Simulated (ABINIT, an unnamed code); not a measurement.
# LaAlH6 (R-3m): Bethe-Salpeter spectra with ABINIT, part 3 of 3

Aim: the absorption spectrum of LaAlH6 (R-3m) with electron-hole interaction, and what each part of the kernel does.

ABINIT 10.8.3.22 (patched build) and the unnamed code; PBEsol and many-body steps on it, plane waves. Known limits of the many-body steps: not at the basis limit; f levels unsure; no spin-orbit coupling; coarse k mesh; bindings not settled in the k mesh.

So far. Step 9 (Dielectric constant by perturbation theory): The field response gives a mean ε∞ of 6.44, which the model screening below takes as its input. Step 11 (Empty states on the mesh, 4×4×4 mesh, 30 bands): On this mesh the gap is 2.485 eV.

### Step 12. Denser, shifted k mesh (4×4×4)

This step: Bethe-Salpeter equation on PBEsol with a scissors shift, plane waves, norm-conserving pseudopotentials.

File run.abi:

```
acell 3*1.0 Angstrom
rprim 
  3.258000458606 1.881007441796 2.097130288200
  -3.258000458606 1.881007441796 2.097130288200
  -0.000000000000 -3.762014883593 2.097130288200
ntypat 3
znucl 57 13 1
natom 8
typat 1 2 3 3 3 3 3 3
xred 
  0.500000000000 0.500000000000 0.500000000000
  0.000000000000 0.000000000000 0.000000000000
  0.939950120000 0.291822870000 0.291822870000
  0.291822870000 0.939950120000 0.291822870000
  0.291822870000 0.291822870000 0.939950120000
  0.060049880000 0.708177130000 0.708177130000
  0.708177130000 0.060049880000 0.708177130000
  0.708177130000 0.708177130000 0.060049880000
pp_dirpath "pseudos"
pseudos "La.upf, Al.upf, H.upf"
ecut 50
ngkpt 4 4 4
nshiftk 1
shiftk 0.11 0.21 0.31
kptopt 3
chksymbreak 0
istwfk *1
occopt 1
irdwfk 1
optdriver 99
bs_calctype 1
mbpt_sciss 0.999 eV
bs_loband 6
nband 24
bs_exchange_term 1
bs_coulomb_term 21
bs_coupling 0
bs_algorithm 2
bs_freq_mesh 0 10 0.1 eV
zcut 0.15 eV
ecuteps 3
ecutwfn 25
inclvkb 2
mdf_epsinf 6.44
irdden 1
bs_haydock_niter 300
bs_haydock_tol -0.02 0
indata_prefix "in"
outdata_prefix "out"
tmpdata_prefix "tmp"
```

On the command line:

```bash
$ abinit run.abi > log
```

Numbers of over 12 decimals in the logs are rounded to 6 here.

The log of the run:

```text
.Version 10.8.3.22 of ABINIT. v10.8.2 released Aug 2026.

 Symmetries : space group R-3 m (#166); Bravais hR (rhombohedral)
[... echo of the input left out ...]
== DATASET  1 ==================================================================
-   mpi_nproc: 1, omp_nthreads: -1 (-1 if OMP is not activated)

--- !DatasetInfo
iteration_state: {dtset: 1, }
dimensions: {natom: 8, nkpt: 64, mband: 24, nsppol: 1, nspinor: 1, nspden: 1, mpw: 3123, }
cutoff_energies: {ecut:  25.0, pawecutdg:  -1.0, }
[...]
0.1000   6.0131   0.0066   5.1863   0.0036   5.8372   0.0056
   0.2000   6.0197   0.0133   5.1898   0.0071   5.8428   0.0113
[...]
0.8000   6.1565   0.0570   5.2626   0.0298   5.9582   0.0478
   0.9000   6.1970   0.0655   5.2838   0.0340   5.9922   0.0547

== END DATASET(S) ==============================================================
================================================================================

 -outvars: echo values of variables after computation  --------
           etotal      0.0000000000E+00
            nband          24
             nkpt          64
          spgroup         166
 [... the other variables as echoed above ...]

 Calculation completed.
```

Numbers from this step:

```
direct gap of the transition levels : 3.963 eV
transitions in the window           : 4480
Coulomb term of one mesh cell       : 0.3732 eV
```

### Step 13. The runs together

```
                                   run   mesh  transitions  broadening (eV)  direct gap (eV)  lowest state (eV)  binding (eV)  mesh cell's term (eV)  tallest peak (eV)  height
                              excitons  2×2×2          560             0.15            4.037              3.468         0.569                  0.594               4.20    32.2
            triplet (no exchange term)  2×2×2          400             0.15            4.037              3.435         0.603                  0.594                  -       -
                   beyond Tamm-Dancoff  2×2×2          400             0.15            4.037              3.470         0.567                  0.594               4.20    30.4
RPA with local fields (no direct term)  2×2×2          560             0.15            4.037                  -             -                      -               5.20    17.5
                       model screening  2×2×2          560             0.15            4.037                  -             -                  0.746               4.10    28.3
        denser, shifted k mesh (4×4×4)  4×4×4         4480             0.15            3.963                  -             -                  0.373               4.10    16.7
```

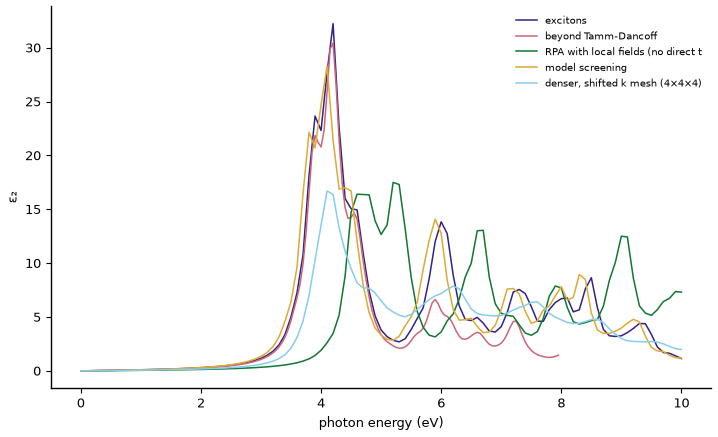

The spectra of the runs.

### Step 14. Results

- excitons: lowest state 3.468 eV (not settled in the k mesh)
- triplet (no exchange term): lowest state 3.435 eV (not settled in the k mesh)
- beyond Tamm-Dancoff: lowest state 3.470 eV (not settled in the k mesh)
- RPA with local fields (no direct term): tallest peak 5.2 eV
- model screening: tallest peak 4.1 eV
- denser, shifted k mesh (4×4×4): tallest peak 4.1 eV

What this shows: On the 2×2×2 mesh the lowest exciton lies at 3.468 eV, 0.569 eV below the direct gap; one cell of the mesh carries a screened Coulomb term of 0.59 eV by a cubic estimate, rough for this lattice, so this binding is not shown settled. That state is dark or weak; the first strong one lies at 3.571 eV. Bindings below are those of the lowest state. Triplet (no exchange term), against «excitons (2×2×2)»: the lowest state moves by −0.034 eV (keys changed: nband, bs_exchange_term and bs_freq_mesh). Triplets are dark. Beyond Tamm-Dancoff, against «excitons (2×2×2)»: the lowest state stays within 0.01 eV (keys changed: nband, bs_coupling and bs_freq_mesh). RPA with local fields (no direct term), against «excitons (2×2×2)»: the tallest peak goes from 4.20 eV to 5.20 eV (keys changed: bs_coulomb_term, bs_algorithm, bs_haydock_niter and bs_haydock_tol). Model screening, against «excitons (2×2×2)»: the tallest peak goes from 4.20 eV to 4.10 eV (keys changed: bs_coulomb_term, bs_algorithm, irdscr, mdf_epsinf, irdden, bs_haydock_niter and bs_haydock_tol). Denser, shifted k mesh (4×4×4), against «model screening (2×2×2)»: the tallest peak stays (keys changed: ngkpt, shiftk, kptopt and ecuteps). For «beyond Tamm-Dancoff» the program prints the energy to 0.01 eV alone, so further digits and smaller shifts mean nothing. A rigid shift treats all transitions alike. In the G0W0 table the openings from the upper filled bands to the empty bands at the same k run from +0.90 to +3.85 eV (median +2.22), where the shift is +1.00 eV, so peaks stand off by such differences. Lines within a few meV of each other can be one level split by numerical noise, or distinct levels. Screening is static and electronic alone, and only transitions inside the band window count. The 2×2×2 mesh is coarse for this cell, which bears on the long-range parts of exchange and screening. Empty 4f levels lie among the conduction bands. Their place in the start is unsure; it enters the screening, and the edge itself where they lie low. The many-body steps are scalar-relativistic: spin-orbit coupling is not in them.

[Paths, hosts, dates, memory and timing lines, banners, echoed tables and standing remarks are left out of the program output.]

[Logs are printed without paths, hosts, clocks, repeated set-up lines and the standing remarks that a program may print on its own settings, such as how far it seeks lower states.]

[Runs of the session that timed out or met a known fault of the program may be left out.]

[Hosts, paths, dates, database ids (printed as entryN), source tags and the programs' standing remarks are cut or masked in the printed files.]

[G0W0 gaps are taken among the corrected bands and points alone; a level outside them can change the order at an edge.]

[Where the unnamed code stands beside ABINIT at settings called matched, ABINIT's density can come from a denser mesh and the files from another edition; pairs whose starting gaps differed by over 0.03 eV were left out, so agreement reads better than it is.]
